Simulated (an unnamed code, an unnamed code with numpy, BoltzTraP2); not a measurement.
## What limits the mobility in WS2 (Tungstenite)

Wanted: Fröhlich constants, polaron energies and a first estimate of mobilities in WS2 (Tungstenite).

Calculated with the unnamed code; DFT PBEsol, scalar-relativistic, plane waves, PAW.

Experimental background.

“Extraordinary room-temperature photoluminescence in WS2 monolayers” (2012, arxiv:1208.1325) quotes from earlier work for WS2, 2H (bulk reference crystal, 300 K): Raman mode (A1g (out-of-plane)) 421 cm⁻¹ [bulk reference value quoted for comparison, source not stated].

The database entry behind the starting cell differs from later determinations by our own check (an axis about 1.4 % long against later determinations), so it need not match the best structure at ambient conditions.

### 1. Set-up

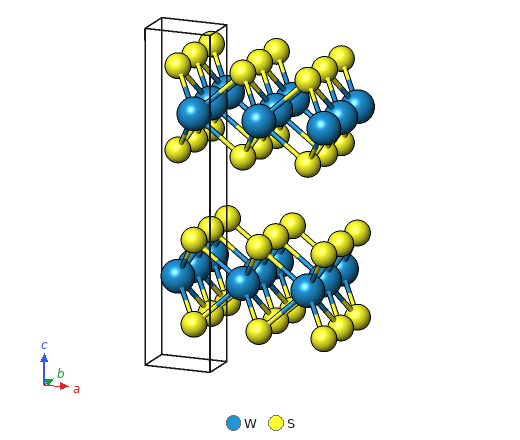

The starting structure, seen slightly off an axis (tungsten blue, sulfur yellow). 3×3×1 cells are drawn.

### 2. The cell as tabulated

The cell keeps its given size, so that the results do not carry the functional's error in volume. The ions relax in it.

Input file input.yaml:

```yaml
crystal:
  lattice:
    - [3.18, 0.0, 0.0]
    - [-1.59, 2.753961, 0.0]
    - [0.0, 0.0, 12.5]
  atoms:
    - { symbol: W, position: [0.333333, 0.666667, 0.25] }
    - { symbol: W, position: [0.666667, 0.333333, 0.75] }
    - { symbol: S, position: [0.333333, 0.666667, 0.625] }
    - { symbol: S, position: [0.666667, 0.333333, 0.125] }
    - { symbol: S, position: [0.333333, 0.666667, 0.875] }
    - { symbol: S, position: [0.666667, 0.333333, 0.375] }
kpoints:
  mp_grid: { grid: [12, 12, 4] }
hamiltonian:
  xc: pbesol
scf:
  occupations: { method: gaussian, width: 0.02 }
output:
  forces: true
  stress: true
  eigenvalues: true
  populations: true
relax:
  adjacent_minimum: "off"
  f_tol: 0.001
  max_steps: 60
```

On the command line:

```sh
dft run input.yaml --threads 4 --pin off --max-ram 16384MiB --backend cpu --events-out ev --progress --plain --runs-dir out
```

Numbers of over 12 decimals in the logs are rounded to 6 here.

Log:

```text
[...]
- { symbol: S, position: [0.333333, 0.666667, 0.625610] }
    - { symbol: S, position: [0.666667, 0.333333, 0.125610] }
    - { symbol: S, position: [0.333333, 0.666667, 0.874390] }
    - { symbol: S, position: [0.666667, 0.333333, 0.374390] }
--- Löwdin populations: 6 sites ---
  site symbol       q [e]
     0      W     13.5603
     1      W     13.5603
     2      S      6.0999
     3      S      6.0999
     4      S      6.0999
     5      S      6.0999
  spilling = 0.009225 (of n_electrons = 52.000000)
[key lines of the parts left out:]
SCF converged after 4 iterations
Free energy (F): -24058.136480 eV
Fermi energy:    11.685386 eV
P = ⅓ Tr σ = -1.9222 GPa (-19.222 kbar)
```

Elapsed: 3.8 s, on 4 threads of AMD EPYC 9R45, shared host; peak memory 0.68 GiB; 14 s of CPU time.

Relaxation path:

```
step  energy less that of the first step (eV)  largest force component (eV/Å)
   1                                   0.0000                          0.1531
   2                                  -0.0016                          0.0881
   3                                  -0.0023                          0.0003
   4                                  -0.0023                          0.0003
```

The run keeps the 24 symmetry operations that it works with, so distortions that break them were not tested.

Final coordinates:

```xyz
6
Lattice="3.1800 0.0000 0.0000 -1.5900 2.7540 0.0000 0.0000 0.0000 12.5000" Properties=species:S:1:pos:R:3 pbc="T T T"
W     0.0000    1.8360    3.1250
W     1.5900    0.9180    9.3750
S     0.0000    1.8360    7.8201
S     1.5900    0.9180    1.5701
S     0.0000    1.8360   10.9299
S     1.5900    0.9180    4.6799
```

This step gave:

```yaml
free_energy: -24058.1365 eV
pressure: -1.922 GPa
energy_per_atom: -4009.6894 eV
volume_per_atom: 18.24 Å³/atom
vbm_k: 0, 0, 0
cbm_k: 0.1667, 0.1667, 0
gap_on_the_ground_state_mesh: 1.007 eV
direct_gap_on_the_ground_state_mesh: 1.708 eV
```

The relaxation ends 0.4 meV an atom lower, with a largest force component of 2.7e-4 eV/Å.

### 3. Effective masses

The curvature is taken from levels at small steps around each extremum, in 13 directions and at two step lengths.

Input file input.yaml:

```yaml
crystal:
  lattice:
    - [3.1800001247, 0.0, 0.0]
    - [-1.5900000623, 2.753960892, 0.0]
    - [0.0, 0.0, 12.5]
  atoms:
    - { symbol: W, position: [0.3333333333, 0.6666666667, 0.25] }
    - { symbol: W, position: [0.6666666667, 0.3333333333, 0.75] }
    - { symbol: S, position: [0.3333333333, 0.6666666667, 0.625609959] }
    - { symbol: S, position: [0.6666666667, 0.3333333333, 0.125609959] }
    - { symbol: S, position: [0.3333333333, 0.6666666667, 0.874390041] }
    - { symbol: S, position: [0.6666666667, 0.3333333333, 0.374390041] }
kpoints:
  mp_grid: { grid: [12, 12, 4] }
hamiltonian:
  xc: pbesol
scf:
  occupations: { method: gaussian, width: 0.01 }
  n_extra_bands: 12
output:
  eigenvalues: true
  eigenstates:
    kpoints:
      - [0.173944354, 0.173944354, 0.0]
      - [0.177993256, 0.171919903, 0.0]
      - [0.173944354, 0.177450806, 0.0]
      - [0.173944354, 0.173944354, 0.015915494]
      - [0.17680736, 0.174992287, 0.0]
      - [0.17680736, 0.170033415, 0.0]
      - [0.17680736, 0.172512851, 0.011253954]
      - [0.17680736, 0.172512851, -0.011253954]
      [... 151 more points cut here ...]
checkpoint:
  read: start.run
  write: ck
  compress: false
  write_wavefunctions: false
  write_every: 100000
```

Log:

```text
Warning: checkpoint.read: basis.xc_grid differs: saved 2, current 1 (points along each axis for each point of the dense box; where the key is left out runs that use forces, runs that use the stress, dielectric runs by a finite field, finite-displacement phonons, runs of phonons.displacement_patterns under a GGA or a meta-GGA, phonons by method: dfpt, dielectric runs by the response, runs on support functions, runs on [...]
[...]
--- Band table (eV; the first three rows and the last of 57) ---
  k-point 0: bands = [... 22 lower, 8.8639, 9.6188, 10.0604, 11.1820, 13.4016, 13.4016, 13.4078, 13.4078, ... 8 higher]
  k-point 1: bands = [... 22 lower, 8.8579, 9.0878, 10.4709, 11.1077, 13.4003, 13.4003, 13.4032, 13.4032, ... 8 higher]
  k-point 2: bands = [... 22 lower, 8.8434, 8.8434, 10.8744, 10.8744, 13.3992, 13.3992, 13.3992, 13.3992, ... 8 higher]
  k-point 56: bands = [... 22 lower, 8.1608, 8.1608, 10.4787, 10.4787, 12.2802, 12.2802, 13.7919, 13.7919, ... 8 higher]
[key lines of the parts left out:]
SCF converged after 3 iterations
Free energy (F): -24058.136533 eV
Fermi energy:    11.685656 eV
```

It took 3.5 s on 4 threads; peak memory 0.71 GiB.

Numbers from this step:

```yaml
gap: 1.002 eV
least_direct_gap_at_the_extrema: 1.708 eV
```

Principal masses from central differences at 0.008 and 0.03 1/Å; none where several bands meet, where no mass tensor could be fitted or where the gap at the point is too small for a parabola. Band extrema:

```
      band     point      k1      k2  k3  valleys in the zone  degeneracy  E - E_VBM (eV)  direct gap there (eV)  m1 (m_e)  m2 (m_e)  m3 (m_e)  DOS mass of one valley (m_e)  conductivity mass (m_e)  non-parabolicity (1/eV)
conduction  Γ-K 0.52  0.1739  0.1739   0                    6           1           1.002                  2.545     0.516     0.537     0.591                         0.547                    0.546                        -
conduction         K  0.3333  0.3333   0                    2           2           1.098                  1.708         -         -         -                             -                        -                        -
   valence         Γ       0       0   0                    1           1               0                   2.22     0.622     0.622     0.822                         0.683                    0.677                        -
```

The refined gap is 1.002 eV, 6 meV under the value on the ground-state mesh, which misses an extremum. Spin–orbit coupling is left out, and with these heavy atoms it can move the edges and change the masses.

### 4. Deformation potentials

Levels of different cells share no zero. Differences between bands need none; single edges are taken against the potential at the nuclei and a deep semicore band.

This step: DFT PBEsol, scalar-relativistic, plane waves, PAW (unnamed code with numpy post-processing).

This step gave:

```yaml
modulus_for_uniform_scaling_voigt: 66.1 GPa
conduction_volume_potential: 4.006 eV, from the deepest semicore band
valence_volume_potential: 2.508 eV, from the deepest semicore band
longitudinal_constants: 228.6, 228.6, 26.1 GPa, along x, y and z of the run's Cartesian frame, ions relaxed
effective_acoustic_potentials: 3.88, 4.68 eV, electrons and holes, as the scattering model takes them: the volume part, with a shear part where a uniaxial potential or b and d were obtained; below cubic symmetry the r.m.s. over the strain directions that were run, each counted once
bulk_modulus: 22.9 GPa
volume_deformation_potential_of_the_gap: 1.498 eV, dE_gap/dlnV
pressure_coefficient_of_the_gap: -187.2 meV/GPa
```

Central differences at +-0.005; hydro per unit volume strain; mean over a degenerate set; potential at the nuclei: smooth potential under a Gaussian of 0.2 Å, mean over atoms; neither reference gives absolute potentials. Deformation, by row:

```
strain        band     point  kx (Å⁻¹)  ky (Å⁻¹)  kz (Å⁻¹)  dE/d(strain), from the electrostatic potential at the nuclei (eV)  the same from the deepest semicore band (eV)  lowest branch less the mean (eV)  highest branch less the mean (eV)
 hydro  conduction  Γ-K 0.52    -0.687         0         0                                                              3.126                                         4.006                                 -                                  -
 hydro  conduction         K    -1.317         0         0                                                             -4.424                                        -3.545                                 0                                  0
 hydro     valence         Γ         0         0         0                                                              1.628                                         2.508                                 -                                  -
    xx  conduction  Γ-K 0.52    -0.687         0         0                                                              4.683                                         5.919                                 -                                  -
    xx  conduction  Γ-K 0.52    -0.344    -0.595         0                                                              3.676                                         4.911                                 -                                  -
    xx  conduction         K    -1.317         0         0                                                             -6.688                                        -5.452                            -0.022                              0.022
    xx     valence         Γ         0         0         0                                                              4.324                                          5.56                                 -                                  -
    zz  conduction  Γ-K 0.52    -0.687         0         0                                                              1.365                                         1.531                                 -                                  -
    zz  conduction         K    -1.317         0         0                                                              0.108                                         0.274                                 0                                  0
    zz     valence         Γ         0         0         0                                                              -3.75                                        -3.584                                 -                                  -
```

One per cent more volume, by uniform scaling, moves the gap of 1.00 eV by +15 meV.

### 5. Linear response at Γ

The response to fields and displacements at Γ gives ε∞, the Born charges and the optical modes.

This step: DFT PBEsol, scalar-relativistic, plane waves, PAW (unnamed code).

input.yaml, the sections that differ from step 3:

```yaml
scf:
  occupations: { method: fixed }
output:
  eigenvalues: true
phonons:
  method: dfpt
  dielectric: true
  rigid_motions: translations
# crystal, kpoints, hamiltonian: as in step 3
# checkpoint: removed
```

Log:

```text
[...]
Crystal: 6 atoms, lattice volume = 109.470 Å³
Basis set: ecut = 420 eV, 2129 PW (Γ), exchange–correlation on 48×48×180 points (8 copies of the dense FFT grid, shifted against one another)
Bands: 32, of which v1, the nominal top of the filled ones, is band 26 counted from 1 (25 counted from 0)
Symmetry: 24 space group operations
k-points: 164 of 576 (irreducible under 2 space group operations, time reversal used)
[...]
ω (cm⁻¹)  modes    IR ((D/Å)²/amu)
[...]
optical modes at Γ + LO–TO along q̂ = [0.0000, 1.0000, 0.0000]:
      ω (cm⁻¹)  modes    IR ((D/Å)²/amu)
[...]
optical modes at Γ + LO–TO along q̂ = [0.0000, 0.0000, 1.0000]:
      ω (cm⁻¹)  modes    IR ((D/Å)²/amu)
[...]
413.23      1             0.0000
        415.09      1             0.0000
        430.47      1             0.2219
        431.71      1             0.0000
[key lines of the parts left out:]
SCF converged after 9 iterations
Free energy (F): -24058.136480 eV
Fermi energy:    11.182016 eV
```

Run time: 75 s. Hardware: 4 threads; peak memory 2.6 GiB; 4.8 min of CPU time.

This step gave:

```yaml
point_group: 6/mmm
```

ε∞:

```
13.85  0.00  0.00
 0.00 13.85  0.00
 0.00  0.00  5.74
```

ε₀ (ions relaxed, fixed cell):

```
13.91  0.00  0.00
 0.00 13.91  0.00
 0.00  0.00  5.77
```

Born charge (rows field, columns displacement) (e), principal values of the symmetric part by kind of site:

```
atom  atoms with these values      low   middle     high     mean
  W1                        2  -0.6233  -0.6233  -0.4782  -0.5749
  S3                        4   0.2391   0.3117   0.3117   0.2875
```

In full for W1:

```
-0.6233  0.0000  0.0000
 0.0000 -0.6233  0.0000
 0.0000  0.0000 -0.4782
```

No LO-TO term; unit eigenvectors of the mass-weighted matrix. The modes at Γ (shares of kinetic energy by element, %):

```
mode  frequency (cm⁻¹)  symmetry  W %  S %
   1               0.0         -   74   26
   2               0.0         -   74   26
   3               0.0         -   74   26
   4              21.2       E2g   74   26
   5              21.2       E2g   74   26
   6              31.2       B1g   75   25
   7             291.6         -    0  100
   8             291.6         -    0  100
   9             293.1         -    0  100
  10             293.1         -    0  100
  11             349.9         -   26   74
  12             349.9         -   26   74
  13             350.0         -   26   74
  14             350.0         -   26   74
  15             413.2       B2u    0  100
  16             415.1       A1g    0  100
  17             429.6       A2u   26   74
  18             431.7       B1g   25   75
```

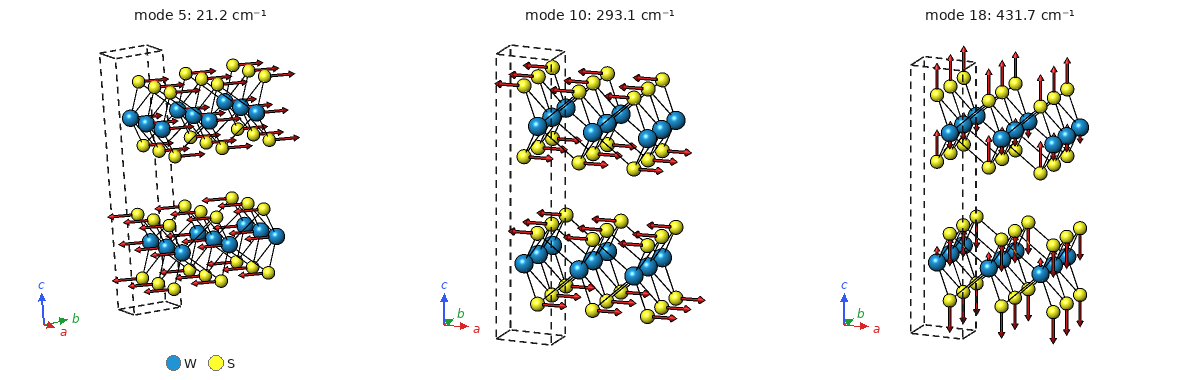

Displacement patterns of modes 5, 10 and 18 at Γ; arrows are exaggerated. 3×3×1 cells are drawn.

The ions add only 0.05 to the dielectric constant, as the Born charges are small.

### 6. Models fed with these numbers

The masses and dielectric data now enter closed formulas: Feynman's polaron for polar coupling, and, with the potentials and the stiffness, relaxation times for acoustic, polar and impurity scattering.

This step: DFT PBEsol, scalar-relativistic, plane waves, PAW (unnamed code with numpy post-processing).

Numbers from this step:

```yaml
electron_hydrogenic_level: 59.3 meV, effective-mass donor or acceptor, conductivity mass and static constant
electron_bohr_radius: 10.8 Å
froehlich_estimate_of_the_gap_shift: -0.5 meV, zero-point, weak-coupling estimate
```

Parabolic valleys; elastic rates added, polar scattering with in-scattering (Rode's ladder). Electrons at 300 K, model:

```
n = N_ionised (cm^-3)  mobility (cm²/Vs)  |S| (uV/K)  conductivity (S/cm)  power factor (uW/cm K²)
              1.00e15               2430        1126                0.389                    0.494
              1.00e16               2030         944                 3.25                      2.9
              1.00e17               1240         780                 19.9                     12.1
              1.00e18                516         622                 82.7                       32
              1.00e19                203         427                  325                     59.2
              1.00e20                146         197                 2340                     90.7
```

Parabolic valleys; elastic rates added, polar scattering with in-scattering (Rode's ladder). Holes at 300 K, model:

```
n = N_ionised (cm^-3)  mobility (cm²/Vs)  |S| (uV/K)  conductivity (S/cm)  power factor (uW/cm K²)
              1.00e15               1050         999                0.169                    0.168
              1.00e16                942         811                 1.51                    0.993
              1.00e17                669         640                 10.7                     4.39
              1.00e18                334         480                 53.5                     12.3
              1.00e19                141         300                  225                     20.2
              1.00e20               66.5         119                 1070                     15.2
```

Isotropic Froehlich model, one effective LO mode; binding, v, w, mass and radius near 0 K, while the mobility takes v and w at 300 K. Polarons, by row:

```
 carrier  Froehlich alpha  alpha hw (meV)  Feynman binding energy (meV)     v     w  model mass v²/w² (band masses)  radius (Å)  Hellwarth mobility at 300 K (cm²/Vs)
electron          0.00484           0.227                         0.228  2.95  2.95                               1         452                                 14800
    hole          0.00541           0.253                         0.254  2.95  2.95                               1         383                                 10700
```

[end of part 1 of 2]

[Launcher and loader lines and one remark on files are left out of these logs.]

[Logs are printed without paths, hosts, clocks, repeated set-up lines and the standing remarks that a program may print on its own settings, such as how far it seeks lower states.]

[Hosts, paths, dates, database ids (printed as entryN), source tags and the programs' standing remarks are cut or masked in the printed files.]
